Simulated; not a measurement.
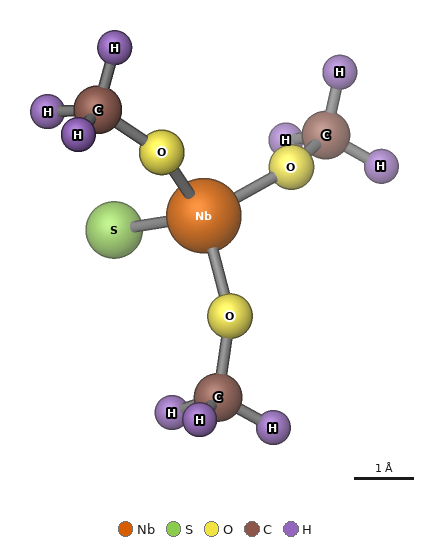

**Figure 1.** The structure as given in the input (ball-and-stick view, seen at a tilt). Sticks mark near contacts. Bond lengths as drawn: C–H 1.11 Å, C–O 1.40 Å, Nb–O 1.89 Å and Nb–S 2.18 Å.

# Single-point calculation, with input and output: C₃H₉NbO₃S (charge −1)

C₃H₉NbO₃S (NbS(OMe)3), charge −1, multiplicity 2, computed with UKS PBE0-D4/def2-TZVPD.

The geometry comes from this level: PBE-D4/def2-SVP.

### The program's output
```
Functional definition: PBE0
  name "PBE0"
  cite "Adamo & Barone, J. Chem. Phys. 110, 6158 (1999) doi:10.1063/1.478522"
  cite "Perdew, Burke & Ernzerhof, Phys. Rev. Lett. 77, 3865 (1996) doi:10.1103/PhysRevLett.77.3865"
  parent pbe
  parameter a = 0.25
  parameter kappa = 0.804
  parameter beta = 0.06672455060314922
  exchange = (1 - a)*pbe_x(kappa = kappa, mu = beta*pi^2/3) + a*exact_x
  correlation = pbe_c(beta = beta)
these checks for a lower state are left out or cut short: starts
2219 factors; their error is unknown
mean field evaluation 1: about -21769.8929 eV, gradient 4.9e1 eV
mean field evaluation 2: about -21745.2111 eV, gradient 9.6e1 eV
mean field evaluation 4: about -21778.2912 eV, gradient 1.6e1 eV
mean field evaluation 8: about -21779.5311 eV, gradient 3.8e-1 eV
mean field evaluation 16: about -21779.5690 eV, gradient 1.1e-2 eV
mean field evaluation 32: about -21779.5710 eV, gradient 2.2e-4 eV
mean field -21779.57098913 eV, -800.3844711272 hartree, gradient 8.3e-6 eV, S^2 0.754731; 0 other end points of the search recorded, 0 dependent functions left out
reference -21779.57105729 eV, -800.3844736318 hartree; 41, 40 occupied and 357, 358 virtual orbitals, 2219 factors
Total energy: -21779.95931188 eV, -800.3987417251 hartree
Checks for a lower state left out: starts
```

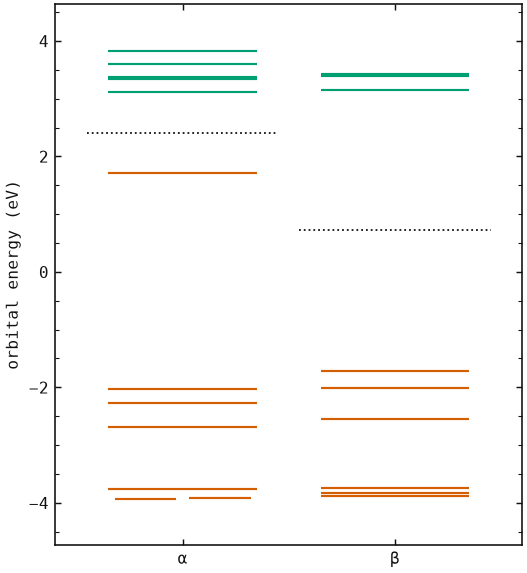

**Figure 2.** Orbital energies near the frontier for α and β spins; the dotted line parts filled from empty levels, and levels within 0.02 eV of each other stand side by side. α: highest filled 1.71 eV, lowest empty 3.12 eV, 1.41 eV apart; β: highest filled −1.72 eV, lowest empty 3.15 eV, 4.87 eV apart.

This output came from the following input.

### Input file
```yaml
crystal:
  periodic: [false, false, false]
  atoms:
    - {symbol: Nb, position_ang: [-0.001003, -0.000854, 0.101585]}
    - {symbol: S, position_ang: [-0.023673, -0.008364, 2.281149]}
    - {symbol: O, position_ang: [1.667227, -0.681768, -0.465269]}
    - {symbol: C, position_ang: [2.923362, -1.204560, -0.118446]}
    - {symbol: H, position_ang: [3.048066, -1.241273, 0.986773]}
    - {symbol: H, position_ang: [3.732230, -0.573334, -0.547293]}
    - {symbol: H, position_ang: [3.035031, -2.234227, -0.523414]}
    - {symbol: O, position_ang: [-0.234567, 1.782305, -0.476215]}
    - {symbol: C, position_ang: [-0.415238, 3.132723, -0.136772]}
    - {symbol: H, position_ang: [-0.463426, 3.262705, 0.967394]}
    - {symbol: H, position_ang: [-1.359302, 3.516266, -0.582032]}
    - {symbol: H, position_ang: [0.427104, 3.742807, -0.530388]}
    - {symbol: O, position_ang: [-1.417579, -1.096678, -0.498829]}
    - {symbol: C, position_ang: [-2.503661, -1.926409, -0.177179]}
    - {symbol: H, position_ang: [-2.613387, -2.029189, 0.925455]}
    - {symbol: H, position_ang: [-2.356030, -2.937430, -0.616112]}
    - {symbol: H, position_ang: [-3.445155, -1.502730, -0.590417]}
basis:
  gaussian: {orbitals: def2-TZVPD}
total_charge: -1
magnetization: {spin_polarized: true, initial_magnetization: 1}
hamiltonian: {xc: pbe0, dispersion: d4}
scf: {omitted_lower_state_checks: [starts]}
output: {orbitals: {seedname: orbitals}}
```

Run as:
```bash
dft run in.yaml --threads 2 --pin off --events-out ev --progress --plain --max-ram 32768MiB --backend cuda --devices 0, --max-vram 18GiB
```

### Results in brief

| quantity | value |
| --- | --- |
| outcome | converged |
| total energy | −21779.9593 eV |
| mean-field energy | −21779.5711 eV |
| dispersion energy | −0.3883 eV |
| ⟨S²⟩ | 0.755 |
| SCF solution under orbital rotations | stable |
| HOMO (either spin) | 1.71 eV |
| LUMO (either spin) | 3.12 eV |
| hardware | 2 CPU threads and a GPU, shared host |
| wall time | 22 s (CPU time 24 s) |
| peak memory | 1 GiB |

The highest filled orbital lies above zero: either the extra electron isn't bound at this level, or the self-interaction error of the functional lifts the level.

Hardware: one NVIDIA H100 GPU, with 2 threads of AMD EPYC 7R13. The machine and GPU were shared with other jobs. The program was a development build.
